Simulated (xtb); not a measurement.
# CCl4 (SMILES ClC(Cl)(Cl)Cl): GFN2-xTB

Aim: a structure relaxation of CCl4. 

Program for the calculation: xtb 6.7.1 later snapshot.

1 further run of the same task is left out (set aside as unsound or not needed).

**Experimental background.**

From NIST CCCBDB, for the gas: mean polarisability 67.5 bohr³.

How close the calculation comes is told below.

### Step 1. Starting point

CCl4 has 5 atoms, charge 0, and is taken as a singlet. As SMILES, `ClC(Cl)(Cl)Cl`. The shape is that of a PBE0-D4/def2-TZVP optimisation. The run starts from this shape.

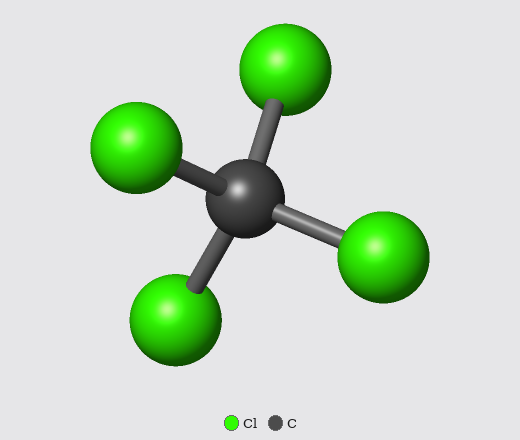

The structure, seen from a chosen angle (chlorine green, carbon dark grey).

### Step 2. A geometry optimisation at GFN2-xTB

geom.xyz

```xyz
5
start
Cl    -0.66800     0.14696     1.62460
C     -0.00003     0.00012    -0.00010
Cl     1.44204    -1.01268     0.04727
Cl    -1.19872    -0.73397    -1.06393
Cl     0.42469     1.59956    -0.60785
```

The run is started by

```
$ xtb geom.xyz --gfn2 --opt vtight > geom.out 2> xtb.err
```

Output:

```text
* xtb version 6.7.1
[...]
          :  # basis functions                  44          :
[...]
          :  # electrons                        32          :
[...]
          :  Hamiltonian                  GFN2-xTB          :
[...]
          :  net charge                          0          :
          :  unpaired electrons                  0          :
[...]
   *** convergence criteria satisfied after 9 iterations ***
[...]
   *** GEOMETRY OPTIMIZATION CONVERGED AFTER 4 ITERATIONS ***
[...]
   *** convergence criteria satisfied after 3 iterations ***
[...]
         ::                     SUMMARY                     ::
         :::::::::::::::::::::::::::::::::::::::::::::::::::::
         :: total energy             -20.321876883013 Eh    ::
         :: gradient norm              0.000042263839 Eh/a0 ::
         :: HOMO-LUMO gap              5.111797118664 eV    ::
         ::.................................................::
         :: SCC energy               -20.338480743473 Eh    ::
         :: -> isotropic ES            0.013759093976 Eh    ::
         :: -> anisotropic ES          0.002419757215 Eh    ::
         :: -> anisotropic XC          0.002100300977 Eh    ::
         :: -> dispersion             -0.005909935019 Eh    ::
         :: repulsion energy           0.016603860461 Eh    ::
         :: add. restraining           0.000000000000 Eh    ::
         :: total charge               0.000000000000 e     ::
         :::::::::::::::::::::::::::::::::::::::::::::::::::::
[...]
        16        2.0000           -0.4635190             -12.6130 (HOMO)
        17                         -0.2756640              -7.5012 (LUMO)
[...]
     #   Z          covCN         q      C6AA      α(0)
     1  17          1.356    -0.068   101.312    15.399
     2   6          3.554     0.273    17.218     6.060
     3  17          1.356    -0.068   101.312    15.399
     4  17          1.356    -0.068   101.312    15.399
     5  17          1.356    -0.068   101.313    15.399
[...]
     #   Z sym  total        # sym  WBO       # sym  WBO       # sym  WBO
 ---------------------------------------------------------------------------
     1  17      1.117 --     2      0.984
     2   6      3.934 --     1      0.984     4      0.984     3      0.984
                             5      0.984
     3  17      1.117 --     2      0.984
     4  17      1.117 --     2      0.984
     5  17      1.117 --     2      0.984
 ---------------------------------------------------------------------------
[...]
molecular dipole:
                 x           y           z       tot (Debye)
 q only:       -0.000      -0.000       0.000
   full:        0.000      -0.000       0.000       0.000
molecular quadrupole (traceless):
[...]
          | TOTAL ENERGY              -20.321876883013 Eh   |
          | GRADIENT NORM               0.000042263839 Eh/α |
          | HOMO-LUMO GAP               5.111797118664 eV   |
           -------------------------------------------------
[...]
```

Standard error:

```text
normal termination of xtb
```

It also wrote xtbopt.xyz:

```text
5
 energy: -20.321876883013 gnorm: 0.000042263839 xtb: 6.7.1
Cl          -0.67045672262295        0.14772718489795        1.63040626820377
C           -0.00001437647128       -0.00009422940684        0.00006630997675
Cl           1.44732173512226       -1.01616504559280        0.04727001039770
Cl          -1.20290471279184       -0.73631349816560       -1.06781613763754
Cl           0.42603407676382        1.60483558826729       -0.60993645094067
```

Run time: 0.051 s. Hardware: 1 thread of Arm Neoverse V1, shared host.

Step by step:

| step | energy from the first frame kept (eV) |
| --- | --- |
| 0 | 0.0000 |
| 1 | -0.0016 |
| 2 | -0.0019 |
| 3 | -0.0019 |

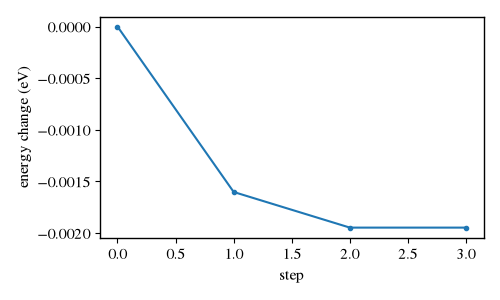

Energy along the run.

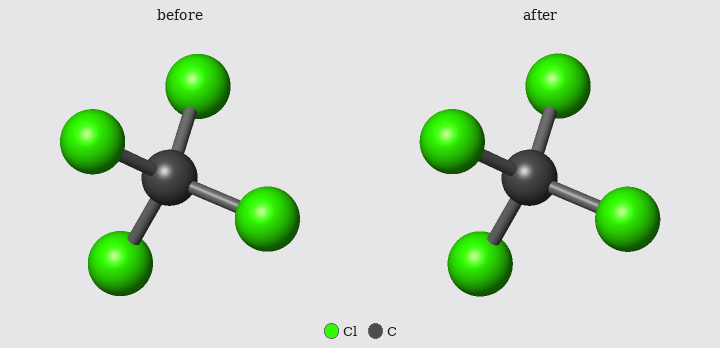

Before and after, at one scale.

After the run. Bond lengths: Cl1–C2 1.769 Å, C2–Cl3 1.769 Å, C2–Cl4 1.769 Å, C2–Cl5 1.769 Å. Angles: Cl1–C2–Cl3 109.5°, Cl1–C2–Cl4 109.5°, Cl1–C2–Cl5 109.5°, Cl3–C2–Cl4 109.5°, Cl3–C2–Cl5 109.5°, Cl4–C2–Cl5 109.5°.

### Step 3. Summary of results

At GFN2-xTB:

| quantity | value |
| --- | --- |
| total energy at the end | -20.32188 Eh |
| dipole moment | 0.00 D |
| HOMO energy | -12.61 eV |
| LUMO energy | -7.50 eV |
| HOMO–LUMO gap | 5.11 eV |
| dispersion energy | -15.52 kJ/mol |
| mean polarisability (D4 model) | 67.7 bohr³ |

In words: At the final geometry: Bond lengths: Cl1–C2 1.769 Å, C2–Cl3 1.769 Å, C2–Cl4 1.769 Å, C2–Cl5 1.769 Å. Angles: Cl1–C2–Cl3 109.5°, Cl1–C2–Cl4 109.5°, Cl1–C2–Cl5 109.5°, Cl3–C2–Cl4 109.5°, Cl3–C2–Cl5 109.5°, Cl4–C2–Cl5 109.5°. The optimisation took 4 steps and changed the energy by -0.002 eV. Experiment gives 67.5 bohr³ for the mean polarisability (NIST CCCBDB), so the computed value is 0.2 bohr³ (0.2 %) too high.
